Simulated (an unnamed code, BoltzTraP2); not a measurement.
**Carriers in CdS (Greenockite)**

How do electrons and holes move in CdS (Greenockite)? Find the band edges, their curvature and the transport coefficients against doping.

Program: the unnamed code. Level of theory: DFT LDA, scalar-relativistic, plane waves, PAW; PAW set soft_1. Results are calculated unless marked as measured.

The database entry behind the starting cell differs from later determinations by our own check (about 0.35 % long), so it need not match the best structure at ambient conditions.

**1. The starting structure**

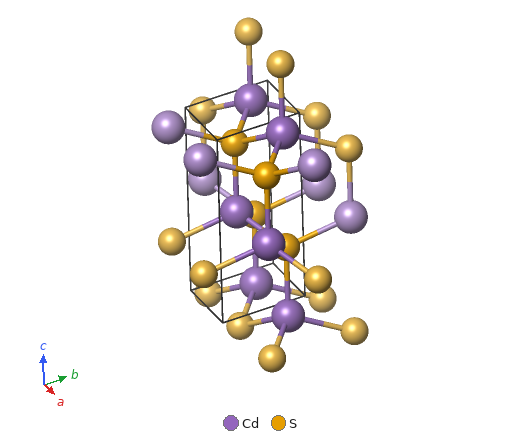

Start, viewed slightly off an axis; cadmium purple, sulfur orange. 2×1×1 cells are drawn. Some periodic images of atoms are drawn too.

**2. A first look on a coarse mesh**

A cheap first run: it tells metal from semiconductor and sets the mesh and the occupations of what follows.

The input, input.yaml:

```yaml
crystal:
  lattice:
    - [4.15, 0.0, 0.0]
    - [-2.075, 3.594005, 0.0]
    - [0.0, 0.0, 6.737]
  atoms:
    - { symbol: Cd, position: [0.333333, 0.666667, 0.0] }
    - { symbol: Cd, position: [0.666667, 0.333333, 0.5] }
    - { symbol: S, position: [0.333333, 0.666667, 0.375] }
    - { symbol: S, position: [0.666667, 0.333333, 0.875] }
kpoints:
  mp_grid: { grid: [6, 6, 4] }
hamiltonian:
  xc: lda
  pseudopotentials: { kind: paw, paw: { folder: soft_1 }, xc_functional: pbe }
scf:
  occupations: { method: gaussian, width: 0.05 }
output:
  forces: true
  stress: true
  eigenvalues: true
```

Run with:

```bash
$ dft run input.yaml --threads 4 --pin off --max-ram 9216MiB --backend cpu --events-out ev --progress --plain --runs-dir out
```

Numbers of over 12 decimals in the logs are rounded to 6 here.

The program printed:

```text
Warning: the atoms were moved onto the symmetric positions of the space group found under crystal.symmetry.tolerance 1.0e-5 (fractional; no operation is sought that the atoms, as they stand in a round, miss by more than twice it, and no atom is moved by as much as it), and the run uses the moved positions. Before a round's move an operation carried an atom to 4.15e-6 Å from where it should land, the largest such dist [...]
Engine: dft, aarch64-unknown-linux-gnu
Pseudopotentials: kind: paw
Pseudopotential: Cd, paw, valence charge 20, recommended cutoff 420 eV (normal), soft_1/Cd.paw
Pseudopotential: S, paw, valence charge 6, recommended cutoff 420 eV (normal), soft_1/S.paw
Functional definition: SPW92
  exchange = slater_x
  correlation = pw_c
Crystal: 4 atoms, lattice volume = 100.483 Å³
Basis set: ecut = 420 eV, 1973 PW (Γ)
Bands: 32, of which v1, the nominal top of the filled ones, is band 26 counted from 1 (25 counted from 0)
Symmetry: 12 space group operations
Space group: P63mc (ITA 186), of the structure as read, at distance tolerance 4.6e-5 Å
k-points: 21 of 144 (time reversal used)
Non-local potential: Cd, projectors of the file, l = 0: 3, l = 1: 2, l = 2: 2, l = 3: 1
Non-local potential: S, projectors of the file, l = 0: 2, l = 1: 2, l = 2: 1
PAW form: soft (Blöchl's): semilocal exchange-correlation on the pseudo side does not see the compensation charge
PAW frozen core: Cd, regenerated for the run's functional, and the local potential with it (the file was generated under x = pbe(κ = 0.804, μ = 0.219515), c = pbe(β = 0.066725))
PAW frozen core: S, regenerated for the run's functional, and the local potential with it (the file was generated under x = pbe(κ = 0.804, μ = 0.219515), c = pbe(β = 0.066725))
PAW one-centre angular grid: Cd, 590 points (default); XC on 64 Gauss nodes
PAW one-centre angular grid: S, 110 points (default); XC on 64 Gauss nodes
Initial density: superposition of atomic densities (chi_scale 0.1, normalization cell, long waves kept (reshape's long-wave potential 0.00 eV rms))
Initial wavefunctions: pseudopotential atomic-orbital guess
Functional: x = slater, c = lda
SCF iter   1: F=—  HF=-17977.475596 eV  |F-HF|=—  |Δ(HF+E_count)|=         —  Δρ=2.31e-2  dr2=4.39e-1  ethr=3.10e-3  ⟨swp⟩=7.0  Hψ=2945  notcnv=0
preconditioner: auto → Resta (q_TF=auto, 2.445 Å⁻¹)  ε∞=4.6  [insulator: Δε(μ)=1.129 eV  Ē_g=11.655 eV  σ=0.050 eV  W_gap=1.00  n_scr=22 (ndim 8)  ℏωp=22.2 eV  f_vac=0.075  D(μ)=0.00/eV (n_scr^D=0)  ε∞_Penn≈4.6]
SCF iter   2: F=—  HF=-17977.374436 eV  |F-HF|=—  |Δ(HF+E_count)|=   1.01e-1  Δρ=1.17e-2  dr2=1.11e-1  ethr=8.44e-4  ⟨swp⟩=2.9  Hψ=1270  notcnv=0  defer=36
SCF iter   3: F=—  HF=-17977.354665 eV  |F-HF|=—  |Δ(HF+E_count)|=   1.98e-2  Δρ=3.60e-3  dr2=1.23e-2  ethr=2.13e-4  ⟨swp⟩=2.0  Hψ=825  notcnv=0  defer=15
automatic band count: iteration 3 solves 31 bands in place of 32: the levels show a gap, and the empty bands left out lie too high to hold charge; the band table lists the bands solved (type scf.n_extra_bands for more)
SCF iter   4: F=—  HF=-17977.352373 eV  |F-HF|=—  |Δ(HF+E_count)|=   2.29e-3  Δρ=7.52e-4  dr2=7.45e-4  ethr=2.37e-5  ⟨swp⟩=2.5  Hψ=1108  notcnv=0  defer=15
SCF iter   5: F=—  HF=-17977.352574 eV  |F-HF|=—  |Δ(HF+E_count)|=   2.01e-4  Δρ=3.19e-4  dr2=1.34e-4  ethr=1.43e-6  ⟨swp⟩=2.3  Hψ=928  notcnv=0  defer=15
SCF iter   6: F=—  HF=-17977.352638 eV  |F-HF|=—  |Δ(HF+E_count)|=   6.40e-5  Δρ=5.48e-5  dr2=2.77e-6  ethr=2.58e-7  ⟨swp⟩=2.7  Hψ=943  notcnv=0  defer=15
SCF iter   7: F=—  HF=-17977.352649 eV  |F-HF|=—  |Δ(HF+E_count)|=   1.06e-5  Δρ=9.84e-6  dr2=1.40e-7  ethr=5.33e-9  ⟨swp⟩=2.6  Hψ=1097  notcnv=0  defer=15
SCF iter   8: F=-17977.352649 eV  HF=-17977.352649 eV  |F-HF|=2.46e-9  |Δ(HF+E_count)|=   8.50e-8  Δρ=2.12e-6  dr2=6.15e-9  ethr=1.92e-10  ⟨swp⟩=9.3  Hψ=2754  notcnv=0
SCF 1 converged in 8 iterations: F = -17977.352649 eV  dr2 = 6.15e-9
  greatest PAW one-centre occupation: 1.001 electrons in one spin orbital (limit 2), on the Cd atom at site 1 (counted from 0), in its partial waves of l = 0
SCF converged after 8 iterations
Free energy (F): -17977.352649 eV
Harris-Foulkes:  -17977.352649 eV  (|F-HF|=2.46e-9)
Internal energy: -17977.352649 eV  (E = F + TS)
E sigma→0 (E₀):  -17977.352649 eV
Fermi energy:    6.905232 eV
--- Per-component energies (eV) ---
  E_band       = -1034.833426
  E_kinetic    = 1092.389242
  E_local      = -8137.163786  (includes V_loc(G=0)·N_el)
  E_nonlocal   = 325.464205
  E_hartree    = 3689.076503
  E_xc         = -486.964880
  E_vxc        = -557.126793  (∫ρ·V_xc dr)
  E_paw        = -9079.601630  (= ΣΔE_a)
  E_vpaw       = -1136.549551  (= ΣTr[D̂ρ^β])
  E_aug_tail   = 0.000604  (compensation charges beyond the density's cutoff)
  E_ewald      = -5382.392441
  E_core_change = 1.839534  (= ΣΔE_core)
  E_smearing   = -0.000000  (= −TS)
  E_closure    = -0.000000  (closes the sum)
  Σ components = -17977.352649   (vs F -17977.352649, Δ=0.00e0)
--- Forces (eV/Å), atoms counted from 1 ---
  atom   1  Cd     0.00000000    -0.00000000    -0.06057395
  atom   2  Cd    -0.00000000     0.00000000    -0.06057395
  atom   3  S      0.00000000    -0.00000000     0.06056584
  atom   4  S      0.00000000     0.00000000     0.06056584
  max |Σ_I F_I| component: 1.62e-5 eV/Å
--- Stress (GPa, compression-positive) ---
       -3.292480      -0.000000       0.000000
        0.000000      -3.292480       0.000000
        0.000000       0.000000      -2.730482
  P = ⅓ Tr σ = -3.1051 GPa (-31.051 kbar)
--- Band table (eV; the first three rows and the last of 21) ---
  k-point 0: bands = [... 22 lower, 5.6756, 6.4021, 6.4491, 6.4491, 7.3595, 8.9887, 12.7148, 12.7148, ... 1 higher]
  k-point 1: bands = [... 22 lower, 5.7820, 5.7820, 6.3282, 6.3282, 8.3052, 9.0625, 12.5433, 12.7893, ... 1 higher]
  k-point 2: bands = [... 22 lower, 6.0479, 6.0479, 6.0479, 6.0479, 9.0509, 9.0509, 12.3996, 12.3996, ... 1 higher]
  k-point 20: bands = [... 22 lower, 4.0027, 4.0027, 5.3223, 5.3223, 10.6212, 10.6212, 12.3117, 12.3117, ... 1 higher]
```

Elapsed: 3 s, on 4 threads of Arm Neoverse N1, shared host; peak memory 0.35 GiB.

Numbers from this step:

- free energy: -17977.3526 eV
- pressure: -3.105 GPa
- energy per atom: -4494.3382 eV
- volume per atom: 25.12 Å³/atom
- VBM k: 0, 0, 0
- CBM k: 0, 0, 0
- gap on the ground-state mesh: 0.9104 eV
- direct gap on the ground-state mesh: 0.9104 eV

Force by atom:

| atom | x (eV/Å) | y (eV/Å) | z (eV/Å) | size |
| --- | --- | --- | --- | --- |
| Cd1 | 0.0000 | 0.0000 | -0.0606 | 0.0606 |
| Cd2 | 0.0000 | 0.0000 | -0.0606 | 0.0606 |
| S3 | 0.0000 | 0.0000 | 0.0606 | 0.0606 |
| S4 | 0.0000 | 0.0000 | 0.0606 | 0.0606 |

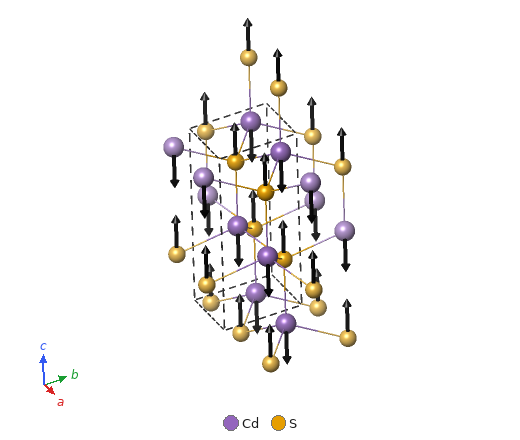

Force as arrows, the longest 0.0606 eV/Å. 2×1×1 cells are drawn. Some periodic images of atoms are drawn too.

The cell starts stretched (-3.1 GPa), and the mesh shows a gap of 0.91 eV.

**3. Run at the given cell**

The cell keeps its given size, so that the results do not carry the functional's error in volume. The ions relax in it.

input.yaml, the sections that differ from step 2:

```yaml
kpoints:
  mp_grid: { grid: [9, 9, 4] }
scf:
  occupations: { method: gaussian, width: 0.02 }
output:
  forces: true
  stress: true
  eigenvalues: true
  populations: true
relax:
  adjacent_minimum: "off"
  f_tol: 0.001
  max_steps: 60
# crystal, hamiltonian: as in step 2
```

The program printed:

```text
[...]
Warning: output.stress: scf.convergence.dr2_threshold = 1e-9 eV (the default of a walk held to its f_tol) is looser than the 4e-10 eV advised for a printed stress (1e-10 eV for each atom of the cell: 4). What an SCF threshold leaves in a stress goes as its square root, and in the free energy as the threshold itself, and one threshold admits the most on a small cell: [figures from the program's tests cut] Every solve  [...]
[...]
Crystal: 4 atoms, lattice volume = 100.483 Å³
Basis set: ecut = 420 eV, 1973 PW (Γ)
Bands: 32, of which v1, the nominal top of the filled ones, is band 26 counted from 1 (25 counted from 0)
Symmetry: 12 space group operations
[...]
k-points: 36 of 324 (time reversal used)
[...]
SCF iter   1: F=—  HF=-17977.477832 eV  |F-HF|=—  |Δ(HF+E_count)|=         —  Δρ=2.30e-2  dr2=4.37e-1  ethr=3.10e-3  ⟨swp⟩=7.3  Hψ=5165  notcnv=0
[...]
SCF iter   8: F=-17977.355506 eV  HF=-17977.355506 eV  |F-HF|=2.63e-9  |Δ(HF+E_count)|=   8.41e-8  Δρ=2.07e-6  dr2=6.21e-9  ethr=1.92e-10  ⟨swp⟩=10.9  Hψ=5027  notcnv=0
SCF 1 converged in 8 iterations: F = -17977.355506 eV  dr2 = 6.21e-9
[...]
relax step   1: F+E_penalty+E_count = -17977.35550629 eV  Δ(F+E_penalty+E_count) = +0.000e0 eV  max|allowed force component| = 6.167e-2 eV/Å  Δτ_max = 0.0000 Å  (8 SCF iters, dr2 threshold 1.00e-7 eV, accepted)
[...]
iter 1 solved again at ethr=5.97e-8 eV; its pass at ethr=3.10e-3 eV (dr2=3.11e-5 eV) is discarded
[...]
SCF iter   4: F=-17977.356177 eV  HF=-17977.356177 eV  |F-HF|=1.41e-9  |Δ(HF+E_count)|=   2.95e-9  Δρ=3.96e-6  dr2=1.94e-8  ethr=4.57e-10  ⟨swp⟩=9.9  Hψ=4593  notcnv=0
SCF 2 converged in 4 iterations: F = -17977.356177 eV  dr2 = 1.94e-8
relax step   2: F+E_penalty+E_count = -17977.35617729 eV  Δ(F+E_penalty+E_count) = -6.710e-4 eV  max|allowed force component| = 2.725e-2 eV/Å  Δτ_max = 0.0038 Å  (4 SCF iters, dr2 threshold 2.38e-7 eV, accepted)
SCF iter   1: F=—  HF=-17977.356340 eV  |F-HF|=—  |Δ(HF+E_count)|=         —  Δρ=2.02e-4  dr2=2.18e-5  ethr=4.20e-7  ⟨swp⟩=3.0  Hψ=2913  notcnv=0  defer=61
[...]
SCF iter   4: F=-17977.356345 eV  HF=-17977.356345 eV  |F-HF|=2.35e-9  |Δ(HF+E_count)|=   3.11e-9  Δρ=3.03e-6  dr2=1.46e-8  ethr=8.93e-11  ⟨swp⟩=10.0  Hψ=4636  notcnv=0
SCF 3 converged in 4 iterations: F = -17977.356345 eV  dr2 = 1.46e-8
relax step   3: F+E_penalty+E_count = -17977.35634499 eV  Δ(F+E_penalty+E_count) = -1.677e-4 eV  max|allowed force component| = 6.066e-4 eV/Å  Δτ_max = 0.0030 Å  (4 SCF iters, dr2 threshold 4.64e-8 eV, accepted)
[...]
SCF iter   3: F=-17977.356345 eV  HF=-17977.356345 eV  |F-HF|=3.64e-11  |Δ(HF+E_count)|=   2.03e-9  Δρ=2.44e-7  dr2=7.22e-11  ethr=1.92e-12  ⟨swp⟩=3.5  Hψ=4124  notcnv=0
SCF 4 converged in 3 iterations: F = -17977.356345 eV  dr2 = 7.22e-11
relax step   4: F+E_penalty+E_count = -17977.35634499 eV  Δ(F+E_penalty+E_count) = -1.237e-9 eV  max|allowed force component| = 6.164e-4 eV/Å  Δτ_max = 0.0000 Å  (3 SCF iters, accepted)
SCF converged after 3 iterations
Free energy (F): -17977.356345 eV
[...]
Internal energy: -17977.356345 eV  (E = F + TS)
E sigma→0 (E₀):  -17977.356345 eV
Fermi energy:    6.902863 eV
[...]
--- Forces (eV/Å), atoms counted from 1 ---
  atom   1  Cd     0.00000000    -0.00000000    -0.00061577
  atom   2  Cd     0.00000000     0.00000000    -0.00061577
  atom   3  S      0.00000000    -0.00000000     0.00061705
  atom   4  S      0.00000000     0.00000000     0.00061705
  max |Σ_I F_I| component: 2.57e-6 eV/Å
--- Stress (GPa, compression-positive) ---
       -3.170306       0.000000       0.000000
        0.000000      -3.170306       0.000000
       -0.000000       0.000000      -2.995177
  P = ⅓ Tr σ = -3.1119 GPa (-31.119 kbar)
--- Band table (eV; the first three rows and the last of 36) ---
  k-point 0: bands = [... 22 lower, 5.6828, 6.4051, 6.4448, 6.4448, 7.3607, 8.9669, 12.7126, 12.7126, ... 2 higher]
  k-point 1: bands = [... 22 lower, 5.7878, 5.7878, 6.3259, 6.3259, 8.3035, 9.0440, 12.5328, 12.7855, ... 2 higher]
  k-point 2: bands = [... 22 lower, 6.0500, 6.0500, 6.0500, 6.0500, 9.0419, 9.0419, 12.3867, 12.3867, ... 2 higher]
  k-point 35: bands = [... 22 lower, 3.9879, 3.9879, 5.3320, 5.3320, 10.6238, 10.6238, 12.3313, 12.3313, ... 2 higher]
--- Relaxed structure (4 steps of the walk, 4 accepted, 0 SCFs on fresh bases) ---
  F+E_penalty+E_count = -17977.35634499 eV   max|allowed force component| = 6.164e-4 eV/Å
  atoms:
    - { symbol: Cd, position: [0.333333, 0.666667, -0.00100997] }
    - { symbol: Cd, position: [0.666667, 0.333333, 0.498990] }
    - { symbol: S, position: [0.333333, 0.666667, 0.376010] }
    - { symbol: S, position: [0.666667, 0.333333, 0.876010] }
--- Löwdin populations: 4 sites ---
  site symbol       q [e]
     0     Cd     18.7614
     1     Cd     18.7614
     2      S      7.0307
     3      S      7.0307
  spilling = 0.007996 (of n_electrons = 52.000000)
```

Wall time 29 s (4 threads); peak memory 0.41 GiB; 62 s of CPU time.

Step by step:

```
step  energy less that of the first step (eV)  largest force component (eV/Å)
   1                                   0.0000                          0.0617
   2                                  -0.0007                          0.0272
   3                                  -0.0008                          0.0006
   4                                  -0.0008                          0.0006
```

The run keeps the 12 symmetry operations that it works with, so distortions that break them were not tested.

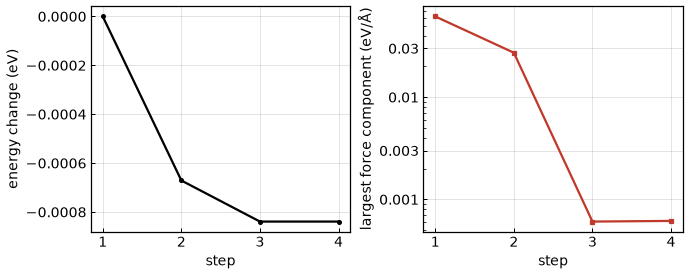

Energy and largest force along the relaxation.

Final coordinates:

```xyz
4
Lattice="4.1500 0.0000 0.0000 -2.0750 3.5940 0.0000 0.0000 0.0000 6.7370" Properties=species:S:1:pos:R:3 pbc="T T T"
Cd    0.0000    2.3960   -0.0068
Cd    2.0750    1.1980    3.3617
S     0.0000    2.3960    2.5332
S     2.0750    1.1980    5.9017
```

Numbers from this step:

```
free energy                         : -17977.3563 eV
pressure                            : -3.112 GPa
energy per atom                     : -4494.3391 eV
gap on the ground-state mesh        : 0.9159 eV
direct gap on the ground-state mesh : 0.9159 eV
```

The relaxation ends 0.2 meV an atom lower, with a largest force component of 6.2e-4 eV/Å.

**4. Bands over the whole zone**

A mesh of 18×18×10 points at fixed density shows where the extrema lie and feeds the interpolation.

The input, input.yaml:

```yaml
crystal:
  lattice:
    - [4.1499997542, 0.0, 0.0]
    - [-2.0749998771, 3.5940052129, 0.0]
    - [0.0, 0.0, 6.737]
  atoms:
    - { symbol: Cd, position: [0.3333333333, 0.6666666667, -0.0010099731] }
    - { symbol: Cd, position: [0.6666666667, 0.3333333333, 0.4989900269] }
    - { symbol: S, position: [0.3333333333, 0.6666666667, 0.3760099731] }
    - { symbol: S, position: [0.6666666667, 0.3333333333, 0.8760099731] }
kpoints:
  mp_grid: { grid: [9, 9, 4] }
  band_path:
    path:
      - [[0.0, 0.0, 0.0], [0.5, 0.0, 0.0], [0.33333333, 0.33333333, 0.0], [0.0, 0.0, 0.0], [0.0, 0.0, 0.5], [0.5, 0.0, 0.5], [0.33333333, 0.33333333, 0.5], [0.0, 0.0, 0.5]]
      - [[0.5, 0.0, 0.5], [0.5, 0.0, 0.0]]
      - [[0.33333333, 0.33333333, 0.5], [0.33333333, 0.33333333, 0.0]]
    npoints: 8
hamiltonian:
  xc: lda
  pseudopotentials: { kind: paw, paw: { folder: soft_1 }, xc_functional: pbe }
scf:
  occupations: { method: gaussian, width: 0.01 }
  n_extra_bands: 10
output:
  eigenvalues: true
  boltztrap: { nscf_kmesh: [18, 18, 10] }
checkpoint:
  read: start.run
  write: ck
  compress: false
  write_wavefunctions: false
  write_every: 100000
```

The program printed:

```text
[...]
Crystal: 4 atoms, lattice volume = 100.483 Å³
Basis set: ecut = 420 eV, 1973 PW (Γ)
Bands: 36, of which v1, the nominal top of the filled ones, is band 26 counted from 1 (25 counted from 0)
Symmetry: 12 space group operations
[...]
k-points: 36 of 324 (time reversal used)
[...]
SCF iter   1: F=—  HF=-17977.356321 eV  |F-HF|=—  |Δ(HF+E_count)|=         —  Δρ=2.39e-6  dr2=5.16e-9  ethr=6.09e-7  ⟨swp⟩=3.6  Hψ=9920  notcnv=0
eigensolver tolerance schedule: the retry pair's looser diagonalisation over-reported the residual by 61275.93 of it (diagonalisation noise at an unbounded share of the residual, at the tolerance the schedule requests for it); recorded, not acted on — ethr = c·dr2/N_el stays at c = 1.0e-1
[...]
SCF iter   2: F=—  HF=-17977.356345 eV  |F-HF|=—  |Δ(HF+E_count)|=   2.42e-5  Δρ=1.99e-6  dr2=3.58e-9  ethr=9.93e-12  ⟨swp⟩=7.0  Hψ=4805  notcnv=0
SCF iter   3: F=-17977.356345 eV  HF=-17977.356345 eV  |F-HF|=8.66e-10  |Δ(HF+E_count)|=  9.17e-10  Δρ=1.02e-6  dr2=9.77e-10  ethr=6.89e-12  ⟨swp⟩=1.0  Hψ=3363  notcnv=0
SCF 1 converged in 3 iterations: F = -17977.356345 eV  dr2 = 9.77e-10
[...]
NSCF: frozen V_eff on 75 k-points
[...]
SCF converged after 3 iterations
Free energy (F): -17977.356345 eV
[...]
Internal energy: -17977.356345 eV  (E = F + TS)
E sigma→0 (E₀):  -17977.356345 eV
Fermi energy:    6.902747 eV
[...]
--- Band table (eV; the first three rows and the last of 36) ---
  k-point 0: bands = [... 22 lower, 5.6828, 6.4051, 6.4448, 6.4448, 7.3607, 8.9669, 12.7126, 12.7126, ... 6 higher]
  k-point 1: bands = [... 22 lower, 5.7878, 5.7878, 6.3259, 6.3259, 8.3035, 9.0440, 12.5328, 12.7855, ... 6 higher]
  k-point 2: bands = [... 22 lower, 6.0500, 6.0500, 6.0500, 6.0500, 9.0419, 9.0419, 12.3867, 12.3867, ... 6 higher]
  k-point 35: bands = [... 22 lower, 3.9879, 3.9879, 5.3320, 5.3320, 10.6238, 10.6238, 12.3313, 12.3313, ... 6 higher]
```

Run time: 47 s. Hardware: 4 threads; peak memory 0.61 GiB; 2.4 min of CPU time.

Electronic bands along the path, in eV, zero at the Fermi level of the run; v1 is the highest filled band, c1 the lowest empty one:

```csv
point,v4,v3,v2,v1,c1,c2,c3,c4
Γ,-1.22,-0.50,-0.46,-0.46,0.46,2.06,5.81,5.81
M,-3.12,-2.34,-1.76,-1.22,3.03,3.19,4.45,5.70
K,-3.58,-2.32,-2.32,-2.12,4.00,4.44,4.44,6.45
Γ,-1.22,-0.50,-0.46,-0.46,0.46,2.06,5.81,5.81
A,-0.85,-0.85,-0.85,-0.85,2.14,2.14,5.48,5.48
L,-1.81,-1.81,-1.79,-1.79,2.79,2.79,4.72,4.72
H,-2.92,-2.92,-1.57,-1.57,3.72,3.72,5.43,5.43
A,-0.85,-0.85,-0.85,-0.85,2.14,2.14,5.48,5.48
jump to L,-1.81,-1.81,-1.79,-1.79,2.79,2.79,4.72,4.72
M,-3.12,-2.34,-1.76,-1.22,3.03,3.19,4.45,5.70
jump to H,-2.92,-2.92,-1.57,-1.57,3.72,3.72,5.43,5.43
K,-3.58,-2.32,-2.32,-2.12,4.00,4.44,4.44,6.45
```

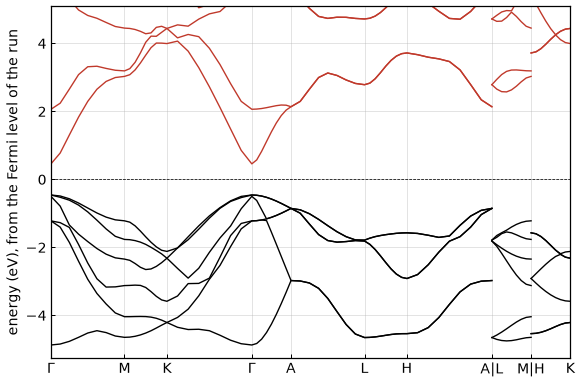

Electronic bands along the path; lines of filled and empty bands in two colours.

The path shows a direct gap of 0.92 eV (valence top at Γ, conduction bottom at Γ).

[end of part 1 of 3]

[Launcher and loader lines and one remark on files are left out of these logs.]

[Logs are printed without paths, hosts, clocks, repeated set-up lines and the standing remarks that a program may print on its own settings, such as how far it seeks lower states.]

[Hosts, paths, dates, database ids (printed as entryN), source tags and the programs' standing remarks are cut or masked in the printed files.]
